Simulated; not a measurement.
# YbNi2 (Fd-3m): equation of state with a fit from a Python script

Where is the equilibrium volume of YbNi2 (Fd-3m), and how stiff is it? Aim: an equation of state with a fit, for YbNi2 (Fd-3m), run from a script.

Computed with an electronic-structure code, driven from Python. Level of theory: DFT r2SCAN, plane waves, PAW.

### Step 1. The structure

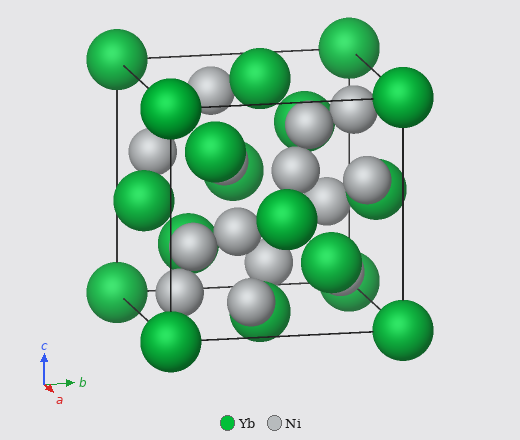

The starting structure, viewed slightly off an axis; ytterbium green, nickel light grey. The cell is the conventional one. Atoms on cell faces are repeated.

The script holds or builds the structure itself.

### Step 2. The code

Contents of eos.py:

```python
# -*- coding: utf-8 -*-
"""Bulk modulus of YbNi2 from an E(V) curve."""

import dft
import numpy as np

VECTORS = np.array([
    [0.0, 3.5495, 3.5495],
    [3.5495, 0.0, 3.5495],
    [3.5495, 3.5495, 0.0],
])
SITES = [
    ("Yb", (0.0, 0.0, 0.0), 0.0),
    ("Yb", (0.25, 0.25, 0.25), 0.0),
    ("Ni", (0.625, 0.625, 0.625), 1.0),
    ("Ni", (0.125, 0.625, 0.625), 1.0),
    ("Ni", (0.625, 0.625, 0.125), 1.0),
    ("Ni", (0.625, 0.125, 0.625), 1.0),
]


def make_crystal(cell):
    crystal = dft.Crystal(lattice=dft.Lattice.of(cell))
    for symbol, position, moment in SITES:
        crystal = crystal.atom(symbol, position, moment=moment or None)
    return crystal

# uniform scaling of the cell
volumes, energies = [], []
for scale in np.linspace(0.95, 1.07, 5):
    cell = VECTORS * scale ** (1 / 3)
    model = make_crystal(cell).calculation()
    model = model.functional("r2SCAN").spin("collinear")
    model = model.occupations(dft.OccupationsMethod.COLD, width=0.1)
    model = model.basis(45 * dft.Ry)
    model = model.kpoints(7, 7, 7)
    data = model.run(threads=1, backend="cpu").report
    volumes.append(abs(np.linalg.det(cell)) / len(SITES))
    energies.append(data["free_energy_ev"] / len(SITES))
    print(f"V = {volumes[-1]:8.4f} A^3/atom  F = {energies[-1]:.5f} eV/atom")

# third-order Birch-Murnaghan: a cubic in V^(-2/3)
x = np.array(volumes) ** (-2 / 3)
poly = np.polynomial.Polynomial.fit(x, energies, 3).convert()
roots = poly.deriv().roots()
x0 = min((r.real for r in roots if abs(r.imag) < 1e-9 and poly.deriv(2)(r.real) > 0), key=lambda r: abs(r - x.mean()))
v0 = x0 ** -1.5
b0 = 4 / 9 * poly.deriv(2)(x0) * v0 ** (-7 / 3) * 160.21766
b1 = 4 + 2 / 3 * x0 * poly.deriv(3)(x0) / poly.deriv(2)(x0)
print(f"V0 = {v0:.4f} A^3/atom, B0 = {b0:.1f} GPa, dB/dP = {b1:.2f}")
```

### Step 3. The input behind the calls

The package turns the script's settings into the engine's input (first run):

```yaml
crystal:
  lattice:
    - [0.0, 3.489327358558787, 3.489327358558787]
    - [3.489327358558787, 0.0, 3.489327358558787]
    - [3.489327358558787, 3.489327358558787, 0.0]
  atoms:
    - { symbol: Yb, position: [0.0, 0.0, 0.0] }
    - { symbol: Yb, position: [0.25, 0.25, 0.25] }
    - { symbol: Ni, position: [0.625, 0.625, 0.625], spin: 1.0 }
    - { symbol: Ni, position: [0.125, 0.625, 0.625], spin: 1.0 }
    - { symbol: Ni, position: [0.625, 0.625, 0.125], spin: 1.0 }
    - { symbol: Ni, position: [0.625, 0.125, 0.625], spin: 1.0 }
basis:
  ecutwfc: 612.25619053473
kpoints:
  mp_grid:
    grid: [7, 7, 7]
hamiltonian:
  xc: r2scan
magnetization:
  spin_polarized: true
scf:
  occupations:
    method: cold
    width: 0.1
```

### Step 4. Launch

The run is started by

```sh
$ python eos.py
```

Log:

```text
V =  14.1613 A^3/atom  F = -8499.11563 eV/atom
V =  14.6085 A^3/atom  F = -8499.12137 eV/atom
V =  15.0557 A^3/atom  F = -8499.11669 eV/atom
V =  15.5029 A^3/atom  F = -8499.10324 eV/atom
V =  15.9501 A^3/atom  F = -8499.08242 eV/atom
V0 = 14.6184 A^3/atom, B0 = 121.2 GPa, dB/dP = 4.64
```

Wall time 13 min (1 thread of Intel Xeon Platinum 8124M at 3.00GHz (Skylake/Cascade Lake), shared host); peak memory 1.1 GiB.

### Step 5. What changed from run to run

The engine's inputs for some of the other runs:

Run 3, against run 1:

```diff
@@ -3,3 +3,3 @@
-    - [0.0, 3.489327358558787, 3.489327358558787]
-    - [3.489327358558787, 0.0, 3.489327358558787]
-    - [3.489327358558787, 3.489327358558787, 0.0]
+    - [0.0, 3.561292445432646, 3.561292445432646]
+    - [3.561292445432646, 0.0, 3.561292445432646]
+    - [3.561292445432646, 3.561292445432646, 0.0]
```

Run 4, against run 1:

```diff
@@ -3,3 +3,3 @@
-    - [0.0, 3.489327358558787, 3.489327358558787]
-    - [3.489327358558787, 0.0, 3.489327358558787]
-    - [3.489327358558787, 3.489327358558787, 0.0]
+    - [0.0, 3.596209303859719, 3.596209303859719]
+    - [3.596209303859719, 0.0, 3.596209303859719]
+    - [3.596209303859719, 3.596209303859719, 0.0]
```

Run 5, against run 1:

```diff
@@ -3,3 +3,3 @@
-    - [0.0, 3.489327358558787, 3.489327358558787]
-    - [3.489327358558787, 0.0, 3.489327358558787]
-    - [3.489327358558787, 3.489327358558787, 0.0]
+    - [0.0, 3.6304609777214494, 3.6304609777214494]
+    - [3.6304609777214494, 0.0, 3.6304609777214494]
+    - [3.6304609777214494, 3.6304609777214494, 0.0]
```

Lines on the test bed's own set-up are left out of the output.

### Step 6. The engine's runs

From the records of these 5 runs:

| run | volume (Å³/atom) | energy from run 2 (meV/atom) | moment (μB/cell) | SCF cycles | CPU time (s) |
| --- | --- | --- | --- | --- | --- |
| 1 | 14.161 | 5.73 | 1.36 | 34 | 140 |
| 2 | 14.609 | 0.00 | 1.40 | 49 | 170 |
| 3 | 15.056 | 4.68 | 1.42 | 36 | 150 |
| 4 | 15.503 | 18.12 | 1.44 | 37 | 150 |
| 5 | 15.950 | 38.94 | 1.46 | 36 | 150 |

Energies are free energies F = E - TS of the smeared occupations. 

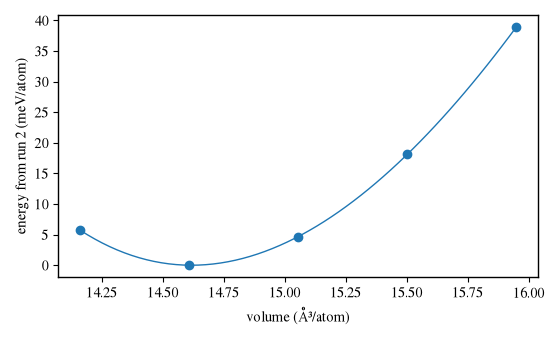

Energy against volume; the line is a third-order Birch-Murnaghan fit.

### Step 7. What came out

| quantity | value |
| --- | --- |
| runs compared | 5 |
| range of energy | 38.94 meV/atom |
| lowest point, volume (Å³/atom) | 14.609 |
| equilibrium volume (fit) | 14.62 Å³/atom |
| bulk modulus (fit) | 121 GPa |

What this shows: A third-order Birch-Murnaghan fit through the 5 points has its minimum at 14.62 Å³ an atom, 1.9 % below the typed cell, with a bulk modulus of 121 GPa and dB/dP = 4.6. From that minimum the energy rises by 5.7 meV an atom on the compressed side and 38.9 meV on the expanded side. What to keep in mind:
- Open f shells: without a Hubbard U, without spin-orbit coupling; the state reached hangs on the start and needn't be the lowest.
- Shape and fractional positions are held along the curve, so the bulk modulus is an upper value where they are free to relax.
- For a metal this k-point mesh is coarse: on a finer one energies can move by several to tens of meV an atom and pressures by half a GPa or more, differences at one mesh by less.
- r2SCAN tends to overestimate the moments of itinerant magnets.
